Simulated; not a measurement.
# Band-structure calculation of Se

The run: band-structure calculation of Se (P3₂21, 3 atoms in the cell). Method and program: DFT, PBEsol, all-electron LAPW, scalar-relativistic, no spin polarisation.

The structure derives from an entry of the Crystallography Open Database. It belongs to a series of runs on one base structure; here: equal xx and yy strain of -1 %. Figures and captions count atoms from 1; the log counts them from 0 in places.

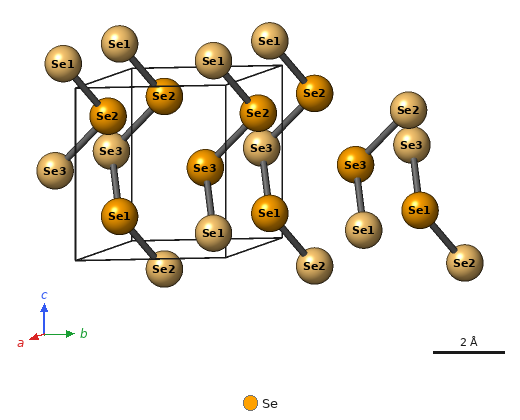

The structure as given in the input (ball-and-stick view of the cell of the calculation, repeated 1 × 2 × 1, seen slightly off an axis; neighbours outside the cell are drawn fainter; atoms are numbered from 1 in the order of the input). An atom can appear more than once, as a periodic image. Near neighbours in the periodic cell (some may lie outside the picture): Se has 2 Se at 2.31 Å.

### Input file
```yaml
crystal:
  lattice:
    - [4.3116179808, 0.0, 0.0]
    - [-2.1558089904, 3.7339707028, 0.0]
    - [0.0, 0.0, 4.94945]
  atoms:
    - { symbol: Se, position: [0.217, 0.0, 0.1666666667] }
    - { symbol: Se, position: [0.0, 0.217, 0.8333333333] }
    - { symbol: Se, position: [0.783, 0.783, 0.5] }
kpoints:
  mp_grid: { grid: [8, 8, 6] }
  band_path:
    path:
      - [0.0, 0.0, 0.0]
      - [0.5, 0.0, 0.0]
      - [0.3333333333, 0.3333333333, 0.0]
      - [0.0, 0.0, 0.0]
      - [0.0, 0.0, 0.5]
      - [0.5, 0.0, 0.5]
      - [0.3333333333, 0.3333333333, 0.5]
      - [0.0, 0.0, 0.5]
      - [0.5, 0.0, 0.5]
    npoints: 5
scf:
  occupations: { method: fermi_dirac, width: 0.02 }
hamiltonian:
  xc: pbesol
  pseudopotentials: { kind: all_electron, lapw: { basis_error: 0.001 } }
output:
  forces: true
  stress: true
  eigenvalues: true
```

Launched with:
```bash
dft run input.yaml --threads 1 --pin off --max-ram 4096MiB --backend cpu --events-out ev --progress --plain --runs-dir out
```

### Log
```
LAPW: plane waves up to 9.576 Å⁻¹, error target 1.0e-3 eV per atom; small_component_spin mean_spin; Se in spheres of 1.156 Å, 24 of its electrons in bands, Dirac shells [] (how accurate: hamiltonian.pseudopotentials.lapw.basis_error, Limitations)
Engine: dft, aarch64-unknown-linux-gnu
Pseudopotentials: kind: all_electron
Pseudopotential: Se, LAPW, valence charge 24, lapw/all_electron/scalar/gaussian/Se, Koelling and Harmon's equation, gaussian nucleus
Functional definition: PBEsol
  exchange = pbesol_x
  correlation = pbesol_c
Crystal: 3 atoms, lattice volume = 79.683 Å³
Basis set: ecut = 349.35125021162276 eV, 1179 PW (Γ), exchange–correlation at level 2
Bands: 44, of which v1, the nominal top of the filled ones, is band 36 counted from 1 (35 counted from 0)
Symmetry: 6 space group operations
Space group: P3221 (ITA 154), of the structure as read, at distance tolerance 4.3e-5 Å
k-points: 50 of 384 (time reversal used)
Non-local potential: Se, projectors of the file, none
Initial density: superposition of atomic densities (chi_scale 0.1, normalization cell)
Initial wavefunctions: plane waves of lowest kinetic energy (no species holds an atomic orbital)
Functional: x = pbesol(κ = 0.804, μ = 0.12345679012345678), c = pbesol(β = 0.046)
iter 1 solved again at ethr=3.38e-4 eV; its pass at ethr=1.00e-1 eV (dr2=2.43e-1 eV) is discarded
SCF iter   1: F=—  HF=-198242.356832 eV  |F-HF|=—  |Δ(HF+E_count)|=         —  Δρ=2.13e-2  dr2=2.42e-1  ethr=3.38e-4  ⟨swp⟩=2.8  Hψ=13720  notcnv=0
preconditioner: auto → Resta (q_TF=auto, 2.683 Å⁻¹)  ε∞=3.0  [insulator: Δε(μ)=1.155 eV  Ē_g=12.465 eV  σ=0.020 eV  W_gap=1.00  n_scr=22 (ndim 8)  ℏωp=17.6 eV  f_vac=0.180  D(μ)=0.00/eV (n_scr^D=0)  ε∞_Penn≈3.0]
SCF iter   2: F=—  HF=-198242.285190 eV  |F-HF|=—  |Δ(HF+E_count)|=   7.16e-2  Δρ=1.17e-2  dr2=7.84e-2  ethr=3.37e-4  ⟨swp⟩=2.0  Hψ=6350  notcnv=0
iter 3 solved again at ethr=3.24e-6 eV; its pass at ethr=1.09e-4 eV (dr2=2.33e-3 eV) is discarded
SCF iter   3: F=—  HF=-198242.266733 eV  |F-HF|=—  |Δ(HF+E_count)|=   1.85e-2  Δρ=1.80e-3  dr2=2.32e-3  ethr=3.24e-6  ⟨swp⟩=2.0  Hψ=10800  notcnv=0
SCF iter   4: F=—  HF=-198242.269318 eV  |F-HF|=—  |Δ(HF+E_count)|=         —  Δρ=5.09e-4  dr2=2.61e-4  ethr=3.22e-6  ⟨swp⟩=2.0  Hψ=5950  notcnv=0
the basis was enlarged: its passes take 329.9 KiB over the memory plan, 1 of 1 planned eigensolver slots
SCF iter   5: F=—  HF=-198242.269139 eV  |F-HF|=—  |Δ(HF+E_count)|=   1.79e-4  Δρ=1.87e-4  dr2=3.33e-5  ethr=3.63e-7  ⟨swp⟩=3.0  Hψ=6216  notcnv=0
SCF iter   6: F=—  HF=-198242.269165 eV  |F-HF|=—  |Δ(HF+E_count)|=   2.65e-5  Δρ=5.93e-5  dr2=3.83e-6  ethr=4.62e-8  ⟨swp⟩=3.0  Hψ=6372  notcnv=0
SCF iter   7: F=—  HF=-198242.269166 eV  |F-HF|=—  |Δ(HF+E_count)|=   2.09e-7  Δρ=3.22e-5  dr2=1.02e-6  ethr=5.31e-9  ⟨swp⟩=3.0  Hψ=6148  notcnv=0
SCF iter   8: F=-198242.269167 eV  HF=-198242.269167 eV  |F-HF|=8.69e-8  |Δ(HF+E_count)|=   1.70e-6  Δρ=7.70e-6  dr2=6.53e-8  ethr=1.42e-9  ⟨swp⟩=3.0  Hψ=6316  notcnv=0
SCF 1 converged in 8 iterations: F = -198242.269167 eV  dr2 = 6.53e-8
```

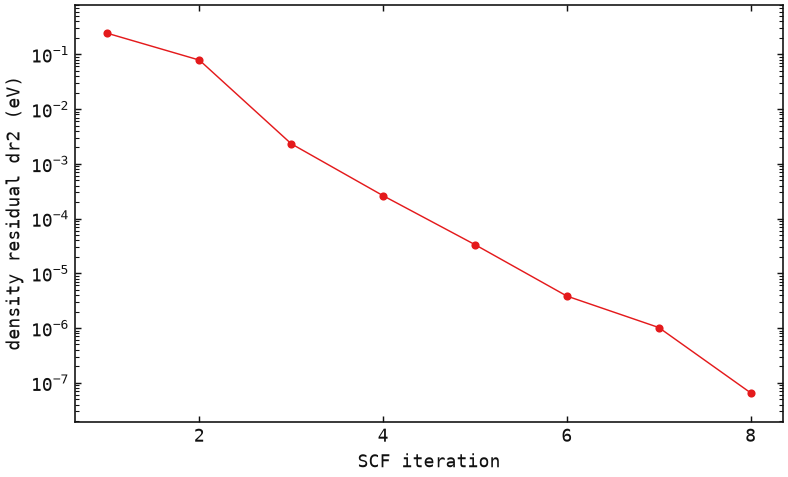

Convergence of the self-consistent field: density residual dr2 against the SCF iteration. The residual falls at every step.

```
NSCF: frozen V_eff on 41 k-points
SCF converged after 8 iterations
Free energy (F): -198242.269167 eV
Harris-Foulkes:  -198242.269167 eV  (|F-HF|=8.69e-8)
Internal energy: -198242.269167 eV  (E = F + TS)
E sigma→0 (E₀):  -198242.269167 eV
Fermi energy:    8.216399 eV
--- Per-component energies (eV) ---
  E_band       = -4916.094691
  E_kinetic    = 202926.913971
  E_xc         = -7049.259976
  E_electrostatic = -394119.923162  (all electrons and nuclei)
  E_smearing   = -0.000000  (= −TS)
  E_closure    = 0.000000  (closes the sum)
  E_atoms      = -198230.900701  (free atoms, spherical and without spin; not in F)
  Σ components = -198242.269167   (vs F -198242.269167, Δ=0.00e0)
  Basis errors (estimates in eV, not in F): energy 5.1e-4 per atom: plane waves 4.7e-4 (2.7e-4 summed), levels above the bands 4.0e-181, relativity 4.9e-9, radial functions 4.4e-5, core shells 2.3e-9; eigenvalues (radial functions only) 4.9e-7; not estimated: angular momenta, meshes, grids; target (lapw.basis_error) 1.0e-3; muffin-tin radii Se 1.156 Å
--- Forces (eV/Å), atoms counted from 1 ---
  atom   1  Se     1.22469910    -0.00000000    -0.00000000
  atom   2  Se    -0.61234955     1.06062053     0.00000000
  atom   3  Se    -0.61234955    -1.06062053    -0.00000000
  max |Σ_I F_I| component: 1.11e-16 eV/Å
--- Stress (GPa, compression-positive) ---
        3.017219       0.000000      -0.000000
        0.000000       3.017219       0.000000
       -0.000000       0.000000       5.839155
  P = ⅓ Tr σ = 3.9579 GPa (39.579 kbar)
--- Band table (eV; the first three rows and the last of 50) ---
  k-point 0: bands = ["-200.3741", "-200.3735", "-200.3735", "-140.1494", "-140.1494", "-140.1454", "-140.0835", "-140.0812", "-140.0812", "-139.8842", "-139.8842", "-139.8841", "-40.6452", "-40.6452", "-40.5969", "-40.5845", "-40.5845", "-40.5266", "-40.4385", "-40.4313", "-40.4313", "-40.3836", "-40.3836", "-40.3794", "-40.3676", "-40.3342", "-40.3342", "-8.5935", "-4.2084", "-4.2084", "3.6730", "3.6730", "3.8422", "5.4670", "5.4670", "7.2972", "9.7303", "9.7303", "10.1444", "13.5710", "13.9203", "13.9203", "16.0129", "16.3181"]
  k-point 1: bands = ["-200.3741", "-200.3737", "-200.3735", "-140.1501", "-140.1485", "-140.1455", "-140.0834", "-140.0817", "-140.0808", "-139.8843", "-139.8842", "-139.8841", "-40.6565", "-40.6318", "-40.5979", "-40.5901", "-40.5769", "-40.5307", "-40.4383", "-40.4340", "-40.4286", "-40.3852", "-40.3822", "-40.3795", "-40.3653", "-40.3389", "-40.3310", "-8.4561", "-5.4048", "-3.0149", "3.2156", "3.9125", "3.9365", "5.5643", "5.6922", "7.0654", "9.4587", "9.5049", "9.8757", "14.2219", "14.2423", "14.4779", "15.1110", "15.7182"]
  k-point 2: bands = ["-200.3740", "-200.3738", "-200.3734", "-140.1505", "-140.1476", "-140.1460", "-140.0831", "-140.0822", "-140.0806", "-139.8843", "-139.8842", "-139.8841", "-40.6638", "-40.6186", "-40.6014", "-40.5936", "-40.5669", "-40.5413", "-40.4379", "-40.4360", "-40.4264", "-40.3864", "-40.3810", "-40.3798", "-40.3596", "-40.3450", "-40.3292", "-8.0481", "-6.4872", "-2.0262", "2.6589", "4.0747", "4.1127", "5.7969", "6.1556", "6.5534", "9.0926", "9.1112", "9.4077", "13.9610", "14.7226", "15.3998", "15.6504", "15.8289"]
  k-point 49: bands = ["-200.3739", "-200.3739", "-200.3734", "-140.1507", "-140.1467", "-140.1467", "-140.0827", "-140.0827", "-140.0805", "-139.8843", "-139.8842", "-139.8842", "-40.6663", "-40.6077", "-40.6077", "-40.5946", "-40.5546", "-40.5546", "-40.4373", "-40.4373", "-40.4255", "-40.3873", "-40.3800", "-40.3800", "-40.3533", "-40.3532", "-40.3271", "-7.0024", "-6.9539", "-2.7800", "1.5432", "2.5873", "2.6502", "6.4126", "7.0961", "7.6569", "8.7384", "10.6097", "10.7348", "13.9824", "15.3363", "16.1451", "16.3948", "17.8357"]
```

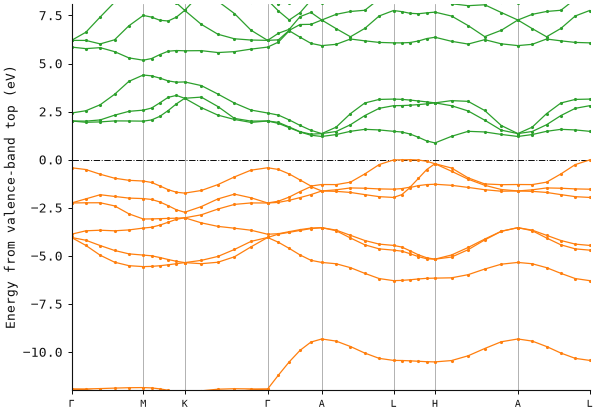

Band structure along Γ–M–K–Γ–A–L–H–A–L, with energies from the valence-band top. There is a gap of 0.87 eV on this path, indirect, from between L and H to H.

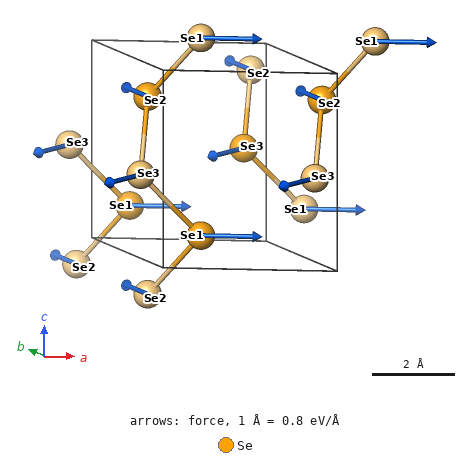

Forces on the atoms as blue arrows (ball-and-stick view of the cell of the calculation, seen slightly off an axis; neighbours outside the cell are drawn fainter; atoms are numbered from 1 in the order of the input). The largest act on all 3 Se atoms (1.22 eV/Å). The geometry is not a stationary point of this energy.

### Key numbers

- outcome: converged
- space group (tolerance 0.01 Å): P3₂21 (154)
- electrons in bands (core shells apart): 72
- free energy: −198242.2692 eV
- Fermi energy: 8.216 eV
- gap on the k-point mesh: 1.03 eV
- pressure: 3.96 GPa
- largest force (length of the vector): 1.225 eV/Å
- hardware: 1 thread of Arm Neoverse V1, 112 GiB of memory available, shared host
- wall time: 2.2 min
- peak memory: 0.48 GiB
